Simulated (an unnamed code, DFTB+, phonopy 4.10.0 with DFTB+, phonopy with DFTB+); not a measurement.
# CdF2 (Fm-3m): a ladder of cost for phonons, part 3 of 4

What does a cheap method lose on the vibrations of CdF2 (Fm-3m)?

unnamed code; DFT LDA, scalar-relativistic, plane waves, PAW (first level; the others are named where they enter).

So far, highest frequency (cm⁻¹): step 5 (reference phonons by linear response, LDA) 406; step 7 (force constants by phonopy, DFTB+ GFN1-xTB) 285.

### Step 9. The level's own cell, DFTB+ GFN1-xTB

Level of this step: GFN1-xTB tight binding, periodic (DFTB+).

A level has its own equilibrium cell, which is sought here; levels that aren't relaxed below take the first one's cell. 

File relax.py:

```python
import os
import numpy as np
from ase.io import read, write
from ase.units import Rydberg
from ase.calculators.dftb import Dftb
from ase.constraints import FixSymmetry
from ase.optimize import BFGS
from ase.filters import FrechetCellFilter

def calculator(label):
    return Dftb(label=label, directory=label, kpts={'size': (8, 8, 8), 'gamma': True}, Hamiltonian_='xTB', Hamiltonian_Method='GFN1-xTB', Hamiltonian_SCCTolerance=1e-8, Hamiltonian_MaxSCCIterations=200, Hamiltonian_Filling='Fermi { Temperature [K] = 300 }', Hamiltonian_Mixer='Broyden { MixingParameter = 0.1 }')

atoms = read('POSCAR')
atoms.set_constraint(FixSymmetry(atoms))
atoms.calc = calculator('relax')
opt = BFGS(FrechetCellFilter(atoms), trajectory='relax.traj')
if not opt.run(fmax=0.002, steps=60):
    raise RuntimeError('relaxation not converged')
print('cell', atoms.cell.cellpar().round(4), 'volume per atom', round(atoms.get_volume() / len(atoms), 4))
atoms.set_constraint()
if not os.environ.get('OMPI_COMM_WORLD_RANK', '0').strip('0'):
    write('POSCAR_relaxed', atoms, format='vasp', direct=True, parallel=False)
```

File POSCAR:

```
Cd F 
 1.0000000000000000
    -2.6487106214279037   -0.0000000000000000    2.6487106214279037
    -0.0000000000000000    2.6487106214279037    2.6487106214279037
    -2.6487106214279037    2.6487106214279037   -0.0000000000000000
 Cd  F  
   1   2
Direct
 -0.0000000000000000  0.0000000000000000  0.0000000000000000
  0.7499999999999999  0.7499999999999999  0.7499999999999999
  0.2500000000000000  0.2500000000000000  0.2500000000000000
```

The run is started by

```bash
OMP_NUM_THREADS=2 python relax.py
```

Log:

```text
[clock times left out]
Step          Energy          fmax
BFGS:    0     -303.715061        0.217330
BFGS:    1     -303.717029        0.204961
BFGS:    2     -303.733253        0.008322
BFGS:    3     -303.733282        0.000331
cell [ 3.8174  3.8174  3.8174 60.     60.     60.    ] volume per atom 13.1114
```

Hardware: 2 threads of AMD EPYC 9R45, shared host.

The steps of the relaxation:

```
step  energy less that of the first step (eV)  volume (Å³)
   1                                   0.0000        37.16
   2                                  -0.0020        37.28
   3                                  -0.0182        39.25
   4                                  -0.0182        39.33
```

```
conventional cell, symmetrised  before  after  change
                         a (Å)   5.297  5.399  +1.9 %
                         b (Å)   5.297  5.399  +1.9 %
                         c (Å)   5.297  5.399  +1.9 %
              volume (Å³/atom)   12.39  13.11  +5.8 %
```

Final coordinates:

```cif
data_structure
_symmetry_space_group_name_H-M 'P 1'
_symmetry_Int_Tables_number 1
_cell_length_a 3.8174
_cell_length_b 3.8174
_cell_length_c 3.8174
_cell_angle_alpha 60.000
_cell_angle_beta 60.000
_cell_angle_gamma 60.000
_cell_volume 39.33
loop_
_atom_site_label
_atom_site_type_symbol
_atom_site_fract_x
_atom_site_fract_y
_atom_site_fract_z
_atom_site_occupancy
Cd1 Cd 0.00000 0.00000 0.00000 1
F2 F 0.75000 0.75000 0.75000 1
F3 F 0.25000 0.25000 0.25000 1
```

Worked out from the results:

```yaml
volume_per_atom: 13.11 Å³
```

Its volume is 5.8 % above that of the first level.

### Step 10. Forces on displaced supercells, DFTB+ GFN1-xTB (own cell)

File forces.py:

```python
import os
import numpy as np
from ase.io import read, write
from ase.units import Rydberg
from ase.calculators.dftb import Dftb
from glob import glob

def calculator(label):
    return Dftb(label=label, directory=label, kpts={'size': (3, 3, 3), 'gamma': True}, Hamiltonian_='xTB', Hamiltonian_Method='GFN1-xTB', Hamiltonian_SCCTolerance=1e-8, Hamiltonian_MaxSCCIterations=200, Hamiltonian_Filling='Fermi { Temperature [K] = 300 }', Hamiltonian_Mixer='Broyden { MixingParameter = 0.1 }')

forces = []
for name in sorted(glob('POSCAR-*')):
    atoms = read(name, format='vasp')
    atoms.calc = calculator(name.replace('POSCAR', 'disp'))
    forces.append(atoms.get_forces())
    print(name, 'energy', round(atoms.get_potential_energy(), 6), 'eV  largest force', round(float(abs(forces[-1]).max()), 5), 'eV/A', flush=True)
np.save('forces.npy', np.array(forces))
```

File POSCAR:

```
Cd F 
 1.0000000000000000
    -2.6992745999999999    0.0000000000000000    2.6992746000000003
     0.0000000000000000    2.6992745999999994    2.6992746000000003
    -2.6992745999999999    2.6992745999999994    0.0000000000000000
 Cd  F  
   1   2
Direct
  0.0000000000000000  0.0000000000000000  0.0000000000000000
  0.7499999999999999  0.7499999999999999  0.7500000000000002
  0.2500000000000000  0.2500000000000000  0.2500000000000000
```

File displace.py:

```python
import phonopy
from phonopy.interface.calculator import read_crystal_structure, write_supercells_with_displacements
cell, info = read_crystal_structure('POSCAR', interface_mode='vasp')
ph = phonopy.Phonopy(cell, supercell_matrix=[3, 3, 3], primitive_matrix='P')
ph.generate_displacements(distance=0.01)
write_supercells_with_displacements('vasp', ph.supercell, ph.supercells_with_displacements)
ph.save('phonopy_disp.yaml')
print(len(ph.supercells_with_displacements), 'displaced supercells of', len(ph.supercell), 'atoms')
```

The run is started by

```bash
python displace.py
OMP_NUM_THREADS=2 python forces.py
```

Log:

```text
POSCAR-001 energy -8200.802243 eV  largest force 0.01179 eV/A
POSCAR-002 energy -8200.802232 eV  largest force 0.01338 eV/A
```

Hardware: 2 threads.

The largest force components lie between 0.012 and 0.013 eV/Å.

### Step 11. From forces to phonons, DFTB+ GFN1-xTB (own cell)

File phonons.py:

```python
import numpy as np
import phonopy

ph = phonopy.load('phonopy_disp.yaml', produce_fc=False, is_nac=False)
f = np.load('forces.npy')
ph.forces = f - f.mean(axis=1, keepdims=True)
ph.produce_force_constants()
ph.symmetrize_force_constants()
ph.run_mesh([3, 3, 3], is_gamma_center=True)
m = ph.get_mesh_dict()
for q, w, x in zip(m['qpoints'], m['weights'], m['frequencies']):
    print('q', np.round(q, 4), 'weight', w, 'THz', np.round(x, 3))
ph.run_mesh([15, 15, 15], is_gamma_center=True)
ph.run_thermal_properties(temperatures=[100, 300], cutoff_frequency=0.05)
for t, F, S, C in zip(*ph.thermal_properties.thermal_properties):
    print(f'T {t:.0f} K  F {F:.3f} kJ/mol  S {S:.3f} J/K/mol  Cv {C:.3f} J/K/mol')
```

The run is started by

```bash
python phonons.py
```

Log:

```text
<dir> DeprecationWarning: get_mesh_dict() is deprecated. Use the mesh property to access the Mesh result object; its qpoints, weights, frequencies, eigenvectors, and group_velocities attributes replace the dict keys.
  m = ph.get_mesh_dict()
q [0. 0. 0.] weight 1 THz [-0.    -0.     0.     1.142  1.142  1.142  6.447  6.447  6.447]
q [0.3333 0.     0.    ] weight 8 THz [1.028 1.028 2.015 3.399 3.399 5.633 5.633 5.769 6.365]
q [0.3333 0.3333 0.    ] weight 6 THz [-1.655 -1.655  1.15   1.15   2.056  2.707  6.741  6.741  7.502]
q [-0.3333  0.3333  0.    ] weight 12 THz [-2.56   1.242  2.012  2.018  2.78   3.304  5.973  6.557  7.281]
T 100 K  F 3.705 kJ/mol  S 52.362 J/K/mol  Cv 49.103 J/K/mol
T 300 K  F -14.081 kJ/mol  S 116.548 J/K/mol  Cv 64.098 J/K/mol
```

Worked out from the results:

```
share of modes beyond 3i cm⁻¹ on the dense interpolated mesh       : 0.1062
lowest frequency on the path                                       : -108.5 cm⁻¹
highest optical zone-centre mode (no LO-TO term)                   : 215.0 cm⁻¹
lowest optical zone-centre mode                                    : 38.1 cm⁻¹
lowest mode on the q mesh (acoustic ones at the zone centre apart) : -85.39 cm⁻¹
```

No LO-TO term; unit eigenvectors of the mass-weighted matrix. Modes at Γ, with each element's share of the kinetic energy:

```
mode  frequency (cm⁻¹)  symmetry  Cd %  F %
   1               0.0       T1u    75   25
   2               0.0       T1u    75   25
   3               0.0       T1u    75   25
   4              38.1       T1u    25   75
   5              38.1       T1u    25   75
   6              38.1       T1u    25   75
   7             215.0       T2g     0  100
   8             215.0       T2g     0  100
   9             215.0       T2g     0  100
```

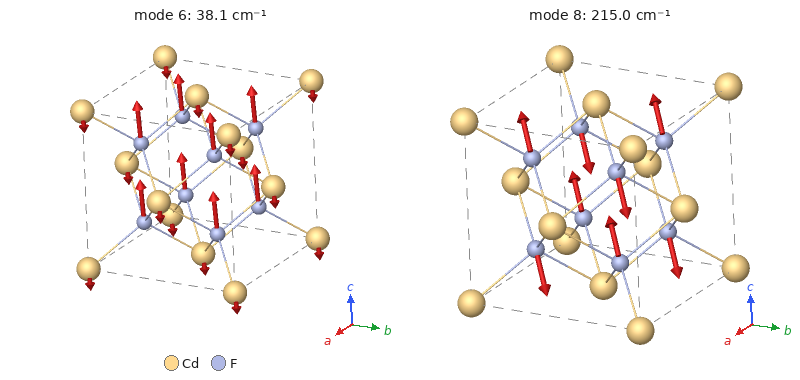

Displacement patterns of modes 6 and 8 at Γ; arrows are exaggerated. Some periodic images of atoms are drawn too.

Frequencies (cm⁻¹) at each irreducible wavevector; negative means imaginary. Frequencies by wavevector:

```
   q (fractions)  star  mode 1  mode 2  mode 3  mode 4  mode 5  mode 6  mode 7  mode 8  mode 9
           0 0 0     1       0       0       0    38.1    38.1    38.1     215     215     215
      0.3333 0 0     8    34.3    34.3   67.21   113.4   113.4   187.9   187.9   192.4   212.3
 0.3333 0.3333 0     6  -55.21  -55.21   38.36   38.36   68.59   90.31   224.8   224.8   250.2
-0.3333 0.3333 0    12  -85.39   41.43    67.1   67.33   92.74   110.2   199.2   218.7   242.9
```

Phonopy, no LO-TO term. Phonon branches along the path, in cm⁻¹:

```
    point  branch 1  branch 2  branch 3  branch 4  branch 5  branch 6  branch 7  branch 8  branch 9
        Γ         0         0         0        38        38        38       215       215       215
        X      -108       -84       -84        33        33       107       228       228       266
        U       -96        39        48        50        57        97       212       220       251
jump to K       -96        39        48        50        57        97       212       220       251
        Γ         0         0         0        38        38        38       215       215       215
        L        32        32        87       151       151       156       156       202       217
        W       -92       -92        42        70        70       162       162       241       242
        X      -108       -84       -84        33        33       107       228       228       266
```

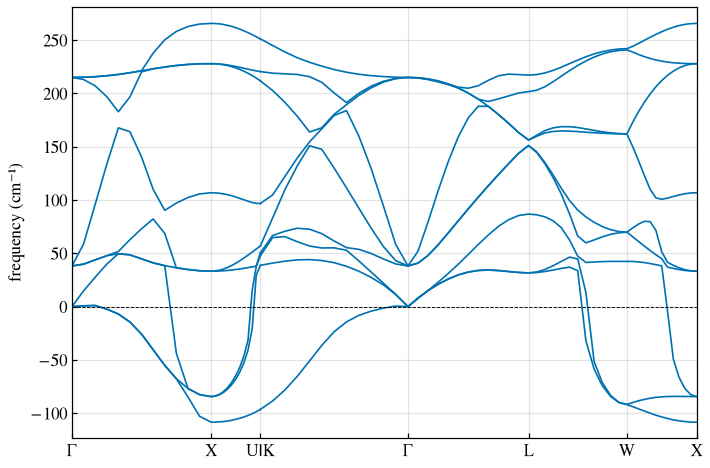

Phonon branches along the path.

The phonon density of states has structure finer than the step of the table below, so its rows give means over 25 cm⁻¹, whole bins alone (the curve runs from -118 to 284 cm⁻¹). Peaks (cm⁻¹: height): Cd 38.5: 0.104, 76.4: 0.0329; F -80.2: 0.0152, 220.3: 0.0756.

Phonopy on the run's constants, 19x19x19 mesh, Gaussian sigma 2.9 cm-1. The phonon density of states by wavenumber; means over each step; values in 1/cm⁻¹/cell:

```
wavenumber (cm⁻¹)       Cd        F
             -100   1.7e-6  0.00504
              -75   6.7e-5   0.0134
              -50   3.2e-4  0.00993
              -25  0.00101  0.00601
                0  0.00199  0.00283
               25   0.0245  0.00539
               50   0.0558   0.0123
               75   0.0231   0.0130
              100  0.00969   0.0139
              125  0.00122   0.0158
              150   5.1e-4   0.0182
              175   3.1e-4   0.0205
              200   5.5e-4   0.0293
              225   7.6e-4   0.0577
              250   2.0e-4   0.0159
```

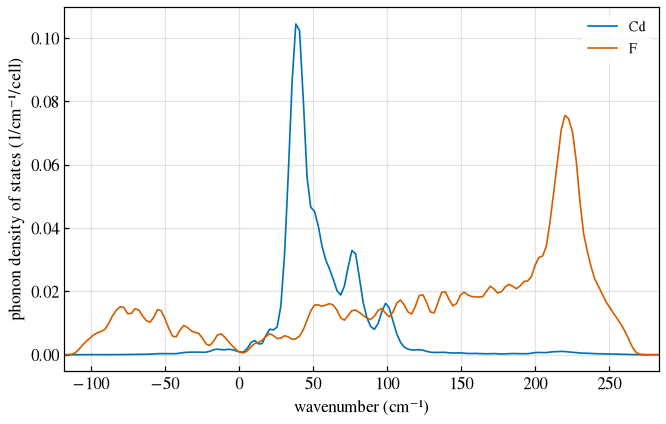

Phonon density of states against wavenumber.

The thermal lines of the log leave the imaginary modes out and are not taken as results.

The highest mode goes from 406 cm⁻¹ in the first level to 266 cm⁻¹, in a cell 5.8 % larger. An imaginary mode of 85i cm⁻¹ appears.

### Step 12. Side by side: unnamed-code LDA and DFTB+ GFN1-xTB (own cell)

Modes are paired by rank here, not by symmetry.

Worked out from the results:

```yaml
root_mean_square_difference: 133.4 cm⁻¹
largest_difference: 198.8 cm⁻¹
```

The 12 of 33 modes that differ most. Frequencies side by side:

```
q (reciprocal lattice)  mode  unnamed LDA (cm⁻¹)  DFTB+ GFN1-xTB (own cell) (cm⁻¹)
                 0 0 0     4              236.9                              38.1
                 0 0 0     5              236.9                              38.1
                 0 0 0     6              236.9                              38.1
            0 0 0.3333     4                256                             113.4
            0 0 0.3333     5                256                             113.4
            0 0 0.3333     9                371                             212.3
       0 0.3333 0.3333     3              177.9                             38.36
       0 0.3333 0.3333     4              185.1                             38.36
       0 0.3333 0.3333     9              406.4                             250.2
      0 0.3333 -0.3333     1              102.3                            -85.39
      0 0.3333 -0.3333     7              338.4                             199.2
      0 0.3333 -0.3333     9              399.8                             242.9
```

Differences on the mesh leave out the acoustic modes at Γ and count each listed wavevector once.

The largest difference on the solved modes is 198.8 cm⁻¹, 49 % of the first level's highest frequency, between 237 and 38 cm⁻¹ as paired by rank.

### Step 13. Forces on displaced supercells, DFTB+ GFN2-xTB

Extended tight binding keeps a minimal basis and fitted matrix elements, to save cost against DFT; its parameters were fitted to molecules.

This step: GFN2-xTB tight binding, periodic (DFTB+ 25.1).

forces.py: that of step 10 with these lines changed.

```diff
@@ -8,3 +8,3 @@
 def calculator(label):
-    return Dftb(label=label, directory=label, kpts={'size': (3, 3, 3), 'gamma': True}, Hamiltonian_='xTB', Hamiltonian_Method='GFN1-xTB', Hamiltonian_SCCTolerance=1e-8, Hamiltonian_MaxSCCIterations=200, Hamiltonian_Filling='Fermi { Temperature [K] = 300 }', Hamiltonian_Mixer='Broyden { MixingParameter = 0.1 }')
+    return Dftb(label=label, directory=label, kpts={'size': (3, 3, 3), 'gamma': True}, Hamiltonian_='xTB', Hamiltonian_Method='GFN2-xTB', Hamiltonian_SCCTolerance=1e-8, Hamiltonian_MaxSCCIterations=200, Hamiltonian_Filling='Fermi { Temperature [K] = 300 }', Hamiltonian_Mixer='Broyden { MixingParameter = 0.1 }')
```

File POSCAR:

```
Cd F 
 1.0000000000000000
    -2.6487106214279037   -0.0000000000000000    2.6487106214279037
    -0.0000000000000000    2.6487106214279037    2.6487106214279037
    -2.6487106214279037    2.6487106214279037   -0.0000000000000000
 Cd  F  
   1   2
Direct
 -0.0000000000000000  0.0000000000000000  0.0000000000000000
  0.7499999999999999  0.7499999999999999  0.7499999999999999
  0.2500000000000000  0.2500000000000000  0.2500000000000000
```

displace.py is that of step 10.

The run is started by

```bash
python displace.py
OMP_NUM_THREADS=2 python forces.py
```

Log:

```text
POSCAR-001 energy -7517.419425 eV  largest force 0.0268 eV/A
POSCAR-002 energy -7517.419496 eV  largest force 0.02443 eV/A
```

The largest force components lie between 0.024 and 0.027 eV/Å.

(Part 3 of 4 ends here.)

[Host names and launcher messages were left out of these logs when they were recorded.]

[Logs are printed without paths, hosts, clocks, repeated set-up lines and the standing remarks that a program may print on its own settings, such as how far it seeks lower states.]

[Hosts, paths, dates, database ids (printed as entryN), source tags and the programs' standing remarks are cut or masked in the printed files.]
